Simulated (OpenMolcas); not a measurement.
## Fe³⁺: multiconfigurational calculation

System: Fe³⁺, among 6 point charges of −1 e at 1.65 Å, tetragonal octahedron (D4h), axial distortion 0.87, whose field is part of the energies.
Method: state-averaged SS-CASPT2, IPEA shift 0.25, imaginary shift 0.1 hartree, closed shells 3s 3p correlated, active space 5 electrons in the shell 3d, basis ANO-RCC-VDZP, DKH2 scalar Hamiltonian, spin-orbit coupling by RASSI with atomic mean-field integrals (OpenMolcas).

### Input
```
&GATEWAY
Coord
1

Fe 0.0 0.0 0.0
Basis=ANO-RCC-VDZP
Group=XYZ
NoMove
AngMom=0.0 0.0 0.0
AMFI
XField
3 Angstrom 0
1.650000 0.000000 0.000000 -1.000000
0.000000 1.650000 0.000000 -1.000000
0.000000 0.000000 1.435500 -1.000000
&SEWARD
&RASSCF
FileOrb=start.orb
Symmetry=1
Spin=6
nActEl=5 0 0
Inactive=3 6
Ras2=5 0
CIRoot=1 1 1
SDav=1
CIMx=300
Iter=120 100
PrWF=0.3
OrbListing=Nothing
MaxOrb=0
>>> COPY $Project.JobIph JOB001
&RASSCF
FileOrb=start.orb
Symmetry=1
Spin=4
nActEl=5 0 0
Inactive=3 6
Ras2=5 0
CIRoot=24 24 1
SDav=24
CIMx=300
Iter=120 100
PrWF=0.3
OrbListing=Nothing
MaxOrb=0
>>> COPY $Project.JobIph JOB002
&RASSCF
FileOrb=start.orb
Symmetry=1
Spin=2
nActEl=5 0 0
Inactive=3 6
Ras2=5 0
CIRoot=75 75 1
SDav=75
CIMx=300
Iter=120 100
PrWF=0.3
OrbListing=Nothing
MaxOrb=0
>>> COPY $Project.JobIph JOB003
&RASSI
NrOfJobIphs=3 1 24 75
1
1 2 3 4 5 6 7 8 9 10 11 12 13 14 15 16 17 18 19 20 21 22 23 24
1 2 3 4 5 6 7 8 9 10 11 12 13 14 15 16 17 18 19 20 21 22 23 24 25 26 27
28 29 30 31 32 33 34 35 36 37 38 39 40 41 42 43 44 45 46 47 48 49 50 51
52 53 54 55 56 57 58 59 60 61 62 63 64 65 66 67 68 69 70 71 72 73 74 75
IphNames
JOB001
JOB002
JOB003
EJob
SpinOrbit
DIPRint=1.0
SOCoupling=1000.0
Subsets=2
Property=9
'ANGMOM' 1 'ANGMOM' 2 'ANGMOM' 3 'MLTPL  1' 1 'MLTPL  1' 2 'MLTPL  1' 3
'AMFI' 1 'AMFI' 2 'AMFI' 3
SOProperty=3
'ANGMOM' 1 'ANGMOM' 2 'ANGMOM' 3
>>> COPY JOB001 $Project.JobIph
&CASPT2
Multistate=1 1
Frozen=2 3
IPEA=0.25
Imaginary=0.1
MaxIter=60
WThr=0.0 0.3 0.05
PrWF=0.5
NoMix
>>> COPY JOB002 $Project.JobIph
&CASPT2
Multistate=24 1 2 3 4 5 6 7 8 9 10 11 12 13 14 15 16 17 18 19 20 21 22
23 24
NoMult
Frozen=2 3
IPEA=0.25
Imaginary=0.1
MaxIter=60
WThr=0.0 0.3 0.05
PrWF=0.5
NoMix
>>> COPY JOB003 $Project.JobIph
&CASPT2
Multistate=75 1 2 3 4 5 6 7 8 9 10 11 12 13 14 15 16 17 18 19 20 21 22
23 24 25 26 27 28 29 30 31 32 33 34 35 36 37 38 39 40 41 42 43 44 45 46
47 48 49 50 51 52 53 54 55 56 57 58 59 60 61 62 63 64 65 66 67 68 69 70
71 72 73 74 75
NoMult
Frozen=2 3
IPEA=0.25
Imaginary=0.1
MaxIter=60
WThr=0.0 0.3 0.05
PrWF=0.5
NoMix
```

The file start.orb holds starting orbitals from an earlier step. A driver script formed the levels outside the program, from RASSI's spin-orbit matrix and the CASPT2 energies (for multi-state variants, the effective Hamiltonian), averaged over the components of each term or state. The log and the time are those of the CASPT2 step.

Run as:
```bash
OMP_NUM_THREADS=1 MOLCAS_MEM=1689 MOLCAS_PROJECT=a pymolcas a.inp > a.log  # once for each step of the input, in one work folder
```

### The program's output (extracts)
```
--- CASPT2 ---
Orbital specifications:
      -----------------------

      Symmetry species                           1   2
                                                ag  au
      Frozen orbitals                            2   3
      Inactive orbitals                          1   3
      Active orbitals                            5   0
      Secondary orbitals                         7  13
      Deleted orbitals                           0   0
      Number of basis functions                 15  19
Type of calculation                        SS-CASPT2
      Fock operator                              state-specific
      IPEA shift                                 0.25
      Real shift                                 0.00
      Imaginary shift                            0.10
      The input orbitals will be transformed to quasi-canonical
Reference energy:       -1275.5469503253
      E2 (Non-variational):      -0.2662381866
      Shift correction:          -0.0000806924
      E2 (Variational):          -0.2663188790
      Total energy:           -1275.8132692043
      Residual norm:              0.0000009058
      Reference weight:           0.96000
      Contributions to the CASPT2 correlation energy
      Active & Virtual Only:         -0.0534202947
      One Inactive Excited:          -0.1366302200
      Two Inactive Excited:          -0.0761876718
::    CASPT2 Root  1     Total energy:  -1275.81326920
--- CASPT2 ---
Orbital specifications:
      -----------------------

      Symmetry species                           1   2
                                                ag  au
      Frozen orbitals                            2   3
      Inactive orbitals                          1   3
      Active orbitals                            5   0
      Secondary orbitals                         7  13
      Deleted orbitals                           0   0
      Number of basis functions                 15  19
Type of calculation                        SS-CASPT2
      Fock operator                              state-specific
      IPEA shift                                 0.25
      Real shift                                 0.00
      Imaginary shift                            0.10
      The input orbitals will be transformed to quasi-canonical
Reference energy:       -1275.3936746324
      E2 (Non-variational):      -0.2785195577
      Shift correction:          -0.0000918562
      E2 (Variational):          -0.2786114139
      Total energy:           -1275.6722860463
      Residual norm:              0.0000008126
      Reference weight:           0.95754
      Contributions to the CASPT2 correlation energy
      Active & Virtual Only:         -0.0594238610
      One Inactive Excited:          -0.1394736347
      Two Inactive Excited:          -0.0796220620
Reference energy:       -1275.3936746324
      E2 (Non-variational):      -0.2785195512
      Shift correction:          -0.0000918562
      E2 (Variational):          -0.2786114074
      Total energy:           -1275.6722860398
      Residual norm:              0.0000008126
      Reference weight:           0.95754
      Contributions to the CASPT2 correlation energy
      Active & Virtual Only:         -0.0594238533
      One Inactive Excited:          -0.1394736332
      Two Inactive Excited:          -0.0796220648
::    CASPT2 Root  1     Total energy:  -1275.67228605
::    CASPT2 Root  2     Total energy:  -1275.67228604
::    CASPT2 Root  3     Total energy:  -1275.66622970
::    CASPT2 Root  4     Total energy:  -1275.66679723
::    CASPT2 Root  5     Total energy:  -1275.65927691
::    CASPT2 Root  6     Total energy:  -1275.65927691
::    CASPT2 Root  7     Total energy:  -1275.65857707
::    CASPT2 Root  8     Total energy:  -1275.65718085
::    CASPT2 Root  9     Total energy:  -1275.65483681
::    CASPT2 Root 10     Total energy:  -1275.63148676
::    CASPT2 Root 11     Total energy:  -1275.63148676
::    CASPT2 Root 12     Total energy:  -1275.63610791
::    CASPT2 Root 13     Total energy:  -1275.62475333
::    CASPT2 Root 14     Total energy:  -1275.62726528
::    CASPT2 Root 15     Total energy:  -1275.62468011
::    CASPT2 Root 16     Total energy:  -1275.61617566
::    CASPT2 Root 17     Total energy:  -1275.61617567
::    CASPT2 Root 18     Total energy:  -1275.55873042
::    CASPT2 Root 19     Total energy:  -1275.55756404
::    CASPT2 Root 20     Total energy:  -1275.55756404
::    CASPT2 Root 21     Total energy:  -1275.54922602
::    CASPT2 Root 22     Total energy:  -1275.54922602
::    CASPT2 Root 23     Total energy:  -1275.54211783
::    CASPT2 Root 24     Total energy:  -1275.52764319
--- CASPT2 ---
Orbital specifications:
      -----------------------

      Symmetry species                           1   2
                                                ag  au
      Frozen orbitals                            2   3
      Inactive orbitals                          1   3
      Active orbitals                            5   0
      Secondary orbitals                         7  13
      Deleted orbitals                           0   0
      Number of basis functions                 15  19
Type of calculation                        SS-CASPT2
      Fock operator                              state-specific
      IPEA shift                                 0.25
      Real shift                                 0.00
      Imaginary shift                            0.10
      The input orbitals will be transformed to quasi-canonical
Reference energy:       -1275.3270122946
      E2 (Non-variational):      -0.2798542533
      Shift correction:          -0.0000952826
      E2 (Variational):          -0.2799495359
      Total energy:           -1275.6069618304
      Residual norm:              0.0000001823
      Reference weight:           0.95717
      Contributions to the CASPT2 correlation energy
      Active & Virtual Only:         -0.0589581020
      One Inactive Excited:          -0.1460184527
      Two Inactive Excited:          -0.0748776986
Reference energy:       -1275.3270122946
      E2 (Non-variational):      -0.2798542478
      Shift correction:          -0.0000952825
      E2 (Variational):          -0.2799495303
      Total energy:           -1275.6069618249
      Residual norm:              0.0000001823
      Reference weight:           0.95717
      Contributions to the CASPT2 correlation energy
      Active & Virtual Only:         -0.0589580991
      One Inactive Excited:          -0.1460184501
      Two Inactive Excited:          -0.0748776986
::    CASPT2 Root  1     Total energy:  -1275.60696183
::    CASPT2 Root  2     Total energy:  -1275.60696182
::    CASPT2 Root  3     Total energy:  -1275.60303906
::    CASPT2 Root  4     Total energy:  -1275.59917950
::    CASPT2 Root  5     Total energy:  -1275.59673605
::    CASPT2 Root  6     Total energy:  -1275.59673605
::    CASPT2 Root  7     Total energy:  -1275.59418504
::    CASPT2 Root  8     Total energy:  -1275.59418505
::    CASPT2 Root  9     Total energy:  -1275.59298140
::    CASPT2 Root 10     Total energy:  -1275.59143958
::    CASPT2 Root 11     Total energy:  -1275.59169923
::    CASPT2 Root 12     Total energy:  -1275.58876090
::    CASPT2 Root 13     Total energy:  -1275.58449837
::    CASPT2 Root 14     Total energy:  -1275.58397971
::    CASPT2 Root 15     Total energy:  -1275.58397971
::    CASPT2 Root 16     Total energy:  -1275.58023448
::    CASPT2 Root 17     Total energy:  -1275.57985513
::    CASPT2 Root 18     Total energy:  -1275.57621369
::    CASPT2 Root 19     Total energy:  -1275.57586757
::    CASPT2 Root 20     Total energy:  -1275.56473805
::    CASPT2 Root 21     Total energy:  -1275.56470124
::    CASPT2 Root 22     Total energy:  -1275.56470124
::    CASPT2 Root 23     Total energy:  -1275.55698572
::    CASPT2 Root 24     Total energy:  -1275.55698572
::    CASPT2 Root 25     Total energy:  -1275.55344996
::    CASPT2 Root 26     Total energy:  -1275.55073007
::    CASPT2 Root 27     Total energy:  -1275.55062264
::    CASPT2 Root 28     Total energy:  -1275.54031515
::    CASPT2 Root 29     Total energy:  -1275.54031515
::    CASPT2 Root 30     Total energy:  -1275.53526900
```

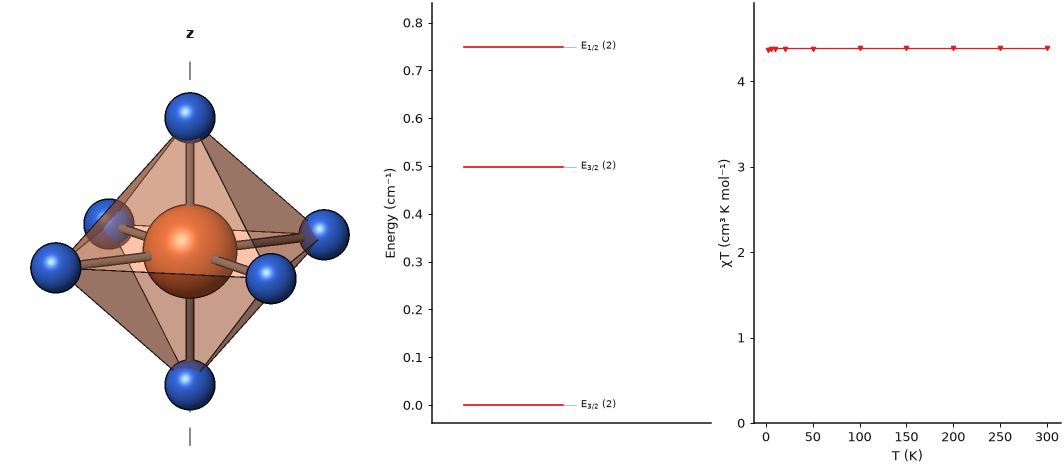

Fe³⁺ (3d⁵) among 6 point charges of −1 e at 1.65 Å, arranged as: tetragonal octahedron (D4h), axial distortion 0.87, with its levels and susceptibility. Labels give the representation in O, Td, D4 or D3 as the site allows (double group for half-integer spin) where it could be assigned and, in brackets, the degeneracy; spin-free states, where drawn, share the zero of the spin-orbit levels. Powder susceptibility by Van Vleck's formula. The ground level is E₃/₂, a Kramers doublet, 100 % from states of spin multiplicity 6. Its principal g values are 0.00, 0.00 and 10.01, easy-axis. The next level lies at 0.50 cm⁻¹ (E₃/₂). χT is 4.37 cm³ K mol⁻¹ at 2 K and 4.39 at 300 K, an effective moment of 5.92 μB.

### Results in brief

```tsv
quantity	value
outcome	converged
energy of the lowest spin-free term	−1275.81327 hartree
energy of the lowest spin-orbit level	−1275.81341 hartree
CASPT2 correlation energy	−0.2663 hartree
largest spread among components of a term	0.0 cm⁻¹
lowest reference weight	0.948
hardware	1 CPU thread, shared host
wall time	6.7 s
```

### Remarks

Caveats: point charges lack covalency, field too small at true ligand charges; small active space favours high spin, ground spin may be wrong.
